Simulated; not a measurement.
Geometry relaxation of Al₁₆N₁₆O (part 1 of 6)

The run: geometry relaxation of Al₁₆N₁₆O (slab, 33 atoms in the cell). Method and program: DFT PBE, scalar-relativistic, plane waves, PAW, PAW set soft_1, spin-polarised.

The structure derives from an entry of the Crystallography Open Database. The input holds or restrains some coordinates. Forces given for the steps count only the free coordinates. Figures and captions count atoms from 1; the log counts them from 0 in places.

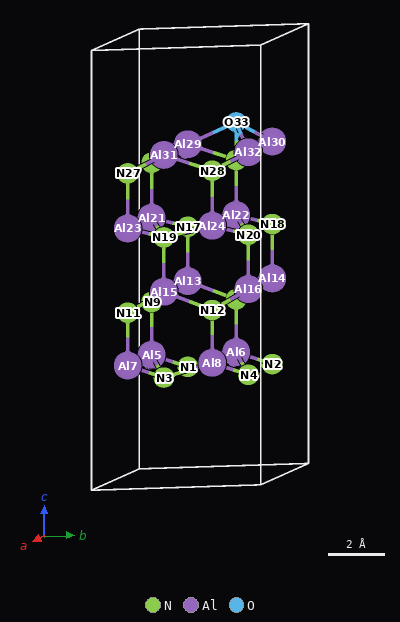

Figure 1. The input geometry (ball-and-stick view of the cell of the calculation, with the vacuum cut short, seen slightly off an axis; atoms are numbered from 1 in the order of the input). An atom can appear more than once, as a periodic image.

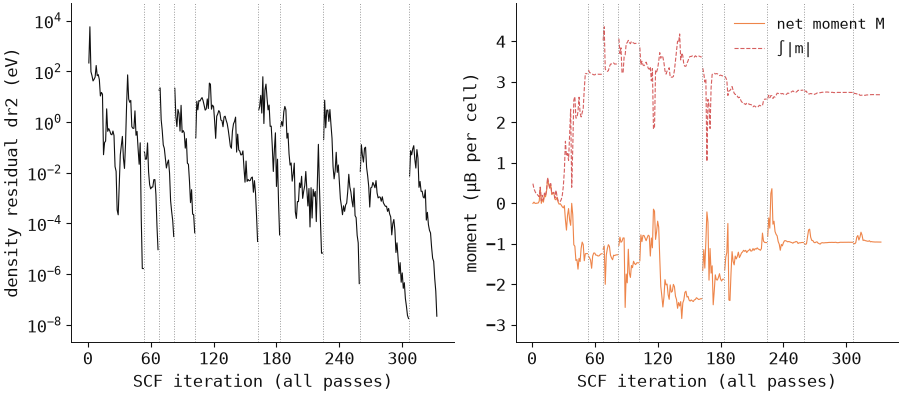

Figure 2. Convergence of the self-consistent field: density residual dr2 and magnetic moment against the SCF iteration. The dotted lines part the SCF passes of the relaxation: geometry steps, rejected trials and re-solves on a re-selected basis. The 10 passes take 14 to 60 iterations each, 333 in all. The net moment goes from 0.0 to −1.0 μB per cell, with excursions between −2.8 and 0.6 on the way.

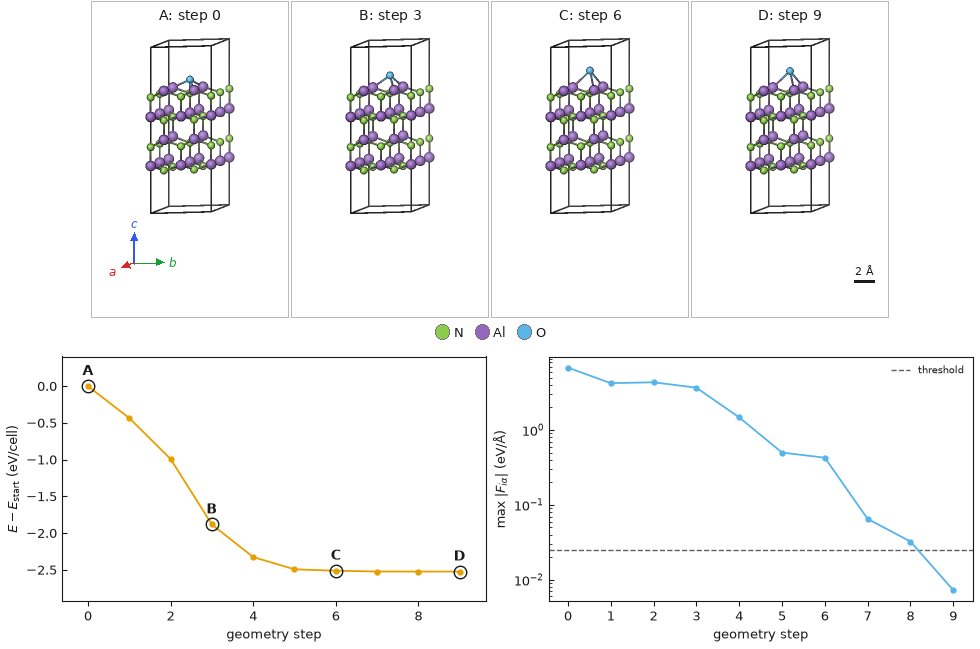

Figure 3. Frames of the restrained relaxation (ball-and-stick view of the cell of the calculation, with the vacuum cut short (origin shifted), seen slightly off an axis) above the curves, on which the letters mark them (the first geometry is step 0 here and step 1 in the log).

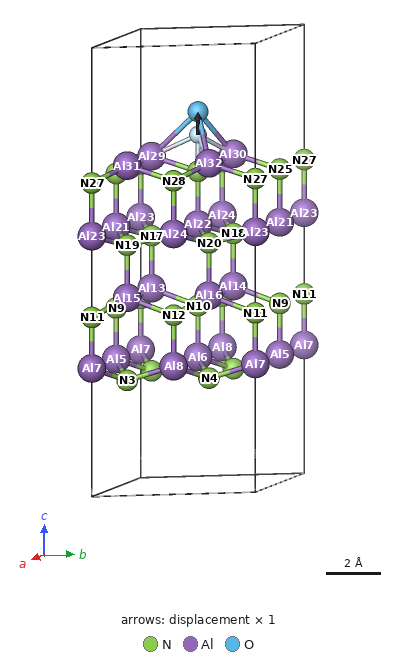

Figure 4. Start (faint) and end (solid) with the displacements as black arrows, at true length (ball-and-stick view of the cell of the calculation, with the vacuum cut short (origin shifted), seen slightly off an axis). O33 moves most: 0.87 Å. Al and N stay in place. The cell doesn't change. Among the contacts that change: N26–O33 1.373 → 2.240 Å, Al29–O33 2.004 → 2.503 Å. Bonds break: N26–O33 (1.37 → 2.24 Å). Among the angles that change: Al29–O33–Al30 102.7° → 77.4°, N26–Al30–O33 41.3° → 59.5°. Over 9 geometry steps the energy falls by 2.523 eV per cell of the calculation. Largest force component: 6.8 eV/Å at the start, 0.0073 eV/Å at the end. (Atoms are counted from 1 in the order of the input.)

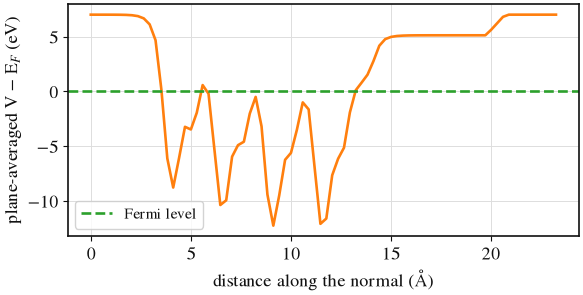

Figure 5. Plane average of the electrostatic potential energy of an electron across the cell, from the Fermi level. The vacuum level lies 5.12 eV above the Fermi level on the upper side and 7.00 eV on the lower.

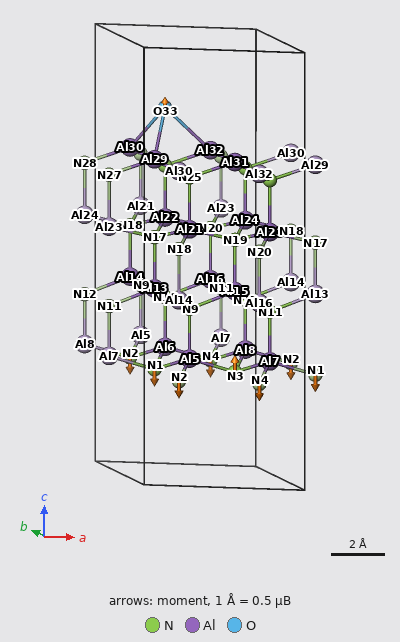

Figure 6. Magnetic moments of the sites as orange arrows (ball-and-stick view of the cell of the calculation, with the vacuum cut short, seen slightly off an axis; neighbours outside the cell are drawn fainter; atoms are numbered from 1 in the order of the input); small moments hardly show. The run is collinear, so the axis drawn is arbitrary. Site moments: N1, N2, N4 (−0.34 μB); N3 (0.34 μB); O33 (0.21 μB). They are counted near the atoms and needn't add up to the moment of the cell.

The input that produced these results follows, with the program's output.

## The input
```yaml
crystal:
  lattice:
    - [6.2595366893, 0.0, 0.0]
    - [-3.1297683446, 5.4209177888, 0.0]
    - [0.0, 0.0, 23.5626209146]
  atoms:
    - { symbol: "N", position: [0.1666666667, 0.3333333333, 0.1697604021] }
    - { symbol: "N", position: [0.1666666667, 0.8333333333, 0.1697604021] }
    - { symbol: "N", position: [0.6666666667, 0.3333333333, 0.1697604021] }
    - { symbol: "N", position: [0.6666666667, 0.8333333333, 0.1697604021] }
    - { symbol: Al, position: [0.3333333333, 0.1666666667, 0.1949840282] }
    - { symbol: Al, position: [0.3333333333, 0.6666666667, 0.1949840282] }
    - { symbol: Al, position: [0.8333333333, 0.1666666667, 0.1949840282] }
    - { symbol: Al, position: [0.8333333333, 0.6666666667, 0.1949840282] }
    - { symbol: "N", position: [0.3333333333, 0.1666666667, 0.276227829] }
    - { symbol: "N", position: [0.3333333333, 0.6666666667, 0.276227829] }
    - { symbol: "N", position: [0.8333333333, 0.1666666667, 0.276227829] }
    - { symbol: "N", position: [0.8333333333, 0.6666666667, 0.276227829] }
    - { symbol: Al, position: [0.1666666667, 0.3333333333, 0.3014514551] }
    - { symbol: Al, position: [0.1666666667, 0.8333333333, 0.3014514551] }
    - { symbol: Al, position: [0.6666666667, 0.3333333333, 0.3014514551] }
    - { symbol: Al, position: [0.6666666667, 0.8333333333, 0.3014514551] }
    - { symbol: "N", position: [0.1666666667, 0.3333333333, 0.385099471] }
    - { symbol: "N", position: [0.1666666667, 0.8333333333, 0.385099471] }
    - { symbol: "N", position: [0.6666666667, 0.3333333333, 0.385099471] }
    - { symbol: "N", position: [0.6666666667, 0.8333333333, 0.385099471] }
    - { symbol: Al, position: [0.3333333333, 0.1666666667, 0.4057058484] }
    - { symbol: Al, position: [0.3333333333, 0.6666666667, 0.4057058484] }
    - { symbol: Al, position: [0.8333333333, 0.1666666667, 0.4057058484] }
    - { symbol: Al, position: [0.8333333333, 0.6666666667, 0.4057058484] }
    - { symbol: "N", position: [0.3333333333, 0.1666666667, 0.4903967409] }
    - { symbol: "N", position: [0.3333333333, 0.6666666667, 0.4903967409] }
    - { symbol: "N", position: [0.8333333333, 0.1666666667, 0.4903967409] }
    - { symbol: "N", position: [0.8333333333, 0.6666666667, 0.4903967409] }
    - { symbol: Al, position: [0.1666666667, 0.3333333333, 0.5119388441] }
    - { symbol: Al, position: [0.1666666667, 0.8333333333, 0.5119388441] }
    - { symbol: Al, position: [0.6666666667, 0.3333333333, 0.5119388441] }
    - { symbol: Al, position: [0.6666666667, 0.8333333333, 0.5119388441] }
    - { symbol: O, position: [0.3333333333, 0.6666666667, 0.5486818083], spin: 2.0 }
basis:
  ecutwfc: 420
kpoints:
  mp_grid: { grid: [6, 6, 1] }
hamiltonian:
  xc: pbe
  pseudopotentials: { kind: paw, paw: { folder: soft_1 } }
scf:
  occupations: { method: gaussian, width: 0.05 }
output:
  forces: true
  eigenvalues: true
  populations: true
magnetization:
  spin_polarized: true
relax:
  adjacent_minimum: "off"
  f_tol: 0.025
  max_steps: 16
  constraints:
    - { sites: [0, 1, 2, 3, 4, 5, 6, 7, 8, 9, 10, 11, 12, 13, 14, 15, 16, 17, 18, 19, 20, 21, 22, 23, 24, 25, 26, 27, 28, 29, 30, 31] }
    - { sites: [32], fix: xy }
efield:
  axis: 3
  dipole_correction: true
  ramp_width: 0.04
```

Launch command:
```bash
dft run input.yaml --threads 4 --pin off --max-ram 12288MiB --backend cpu --events-out ev --progress --plain --runs-dir out
```

## Log
```
Engine: dft, aarch64-unknown-linux-gnu
Pseudopotentials: kind: paw
Pseudopotential: N, paw, valence charge 5, recommended cutoff 420 eV (normal), [file]
Pseudopotential: Al, paw, valence charge 3, recommended cutoff 420 eV (normal), [file]
Pseudopotential: O, paw, valence charge 6, recommended cutoff 420 eV (normal), [file]
Functional definition: PBE
  parameter kappa = 0.804
  parameter beta = 0.06672455060314922
  exchange = pbe_x(kappa = kappa, mu = beta*pi^2/3)
  correlation = pbe_c(beta = beta)
Crystal: 33 atoms, lattice volume = 799.537 Å³
Basis set: ecut = 420 eV, 15643 PW (Γ), exchange–correlation on 90×90×320 points (8 copies of the dense FFT grid, shifted against one another)
Bands: 101, of which v1, the nominal top of the filled ones, is band 67 counted from 1 (66 counted from 0)
Symmetry: 6 space group operations
k-points: 7 of 36 (time reversal used)
Non-local potential: N, projectors of the file, l = 0: 2, l = 1: 2, l = 2: 1
Non-local potential: Al, projectors of the file, l = 0: 2, l = 1: 2, l = 2: 1
Non-local potential: O, projectors of the file, l = 0: 2, l = 1: 2, l = 2: 1
PAW form: soft (Blöchl's): semilocal exchange-correlation on the pseudo side does not see the compensation charge
PAW one-centre angular grid: N, 110 points (default); XC on 64 Gauss nodes
PAW one-centre angular grid: Al, 110 points (default); XC on 64 Gauss nodes
PAW one-centre angular grid: O, 110 points (default); XC on 64 Gauss nodes
Initial density: superposition of atomic densities (neutral atoms: chi_scale 0, normalization atom)
Starting moments: Σ|m| = 2 μB on 1 of 33 sites
Initial wavefunctions: pseudopotential atomic-orbital guess
Functional: x = pbe(κ = 0.804, μ = 0.2195149727645171), c = pbe(β = 0.06672455060314922)
```

Cost: a run of the PBE relaxation behind this (33 atoms in its input) took 11 min (wall time) on 4 threads of Intel Xeon Platinum 8375C (Ice Lake), with a peak memory of 3.4 GiB. The host was shared, so the time is rough. The program was a development build.
